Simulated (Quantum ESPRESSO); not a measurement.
# Energy of VAu₄ against its magnetic moment

VAu₄, tetragonal, space group I4/m (No. 87); a = 6.491 Å and c = 4.030 Å. The total spin moment was held at a series of values (the cell holds 5 atoms), computed with PBEsol in Quantum ESPRESSO (a plane-wave cutoff of 544 eV and 8 × 8 × 8 k-points). The second plot shows the slope dE/dM, which is the magnetic field needed to hold each moment. Energies count from the state without a moment.

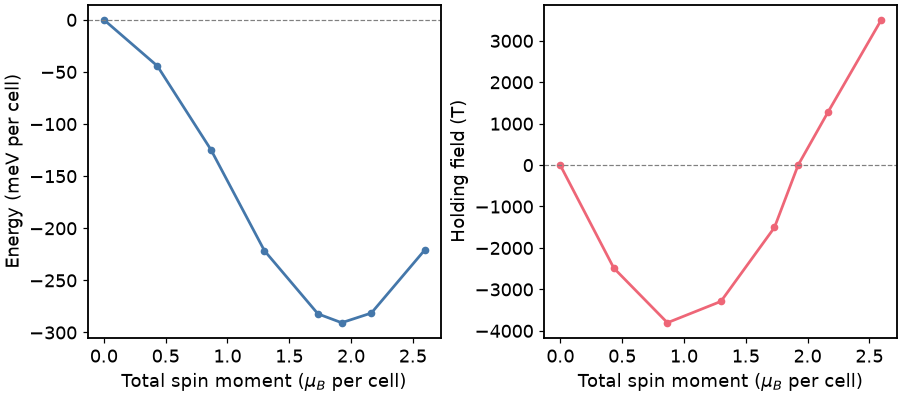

The curve falls from the start: without spin the crystal is unstable towards a moment, as by Stoner's criterion. A run with a free moment settles at 1.92 μB per cell, where the slope vanishes. The lowest point of the curve is 291 meV below the state without spin. Holding 2.60 μB would take about 3500 T. The real crystal is a ferromagnet below about 57 K (arXiv:2210.14069). The cell is a computed one from the Materials Project, not a measured one.

Measured cost of this study's runs, whether or not they are used above (Quantum ESPRESSO's pw.x, SCF, PBEsol, spin-polarised, VAu4, 5 atoms, k-mesh 8×8×8, cutoff 544.2 eV): 8 runs, 2.8 to 3.6 min each, on 2 MPI ranks of Intel Xeon Platinum 8488C (Sapphire Rapids), shared host.

[This study's Quantum ESPRESSO runs used version 7.5.]
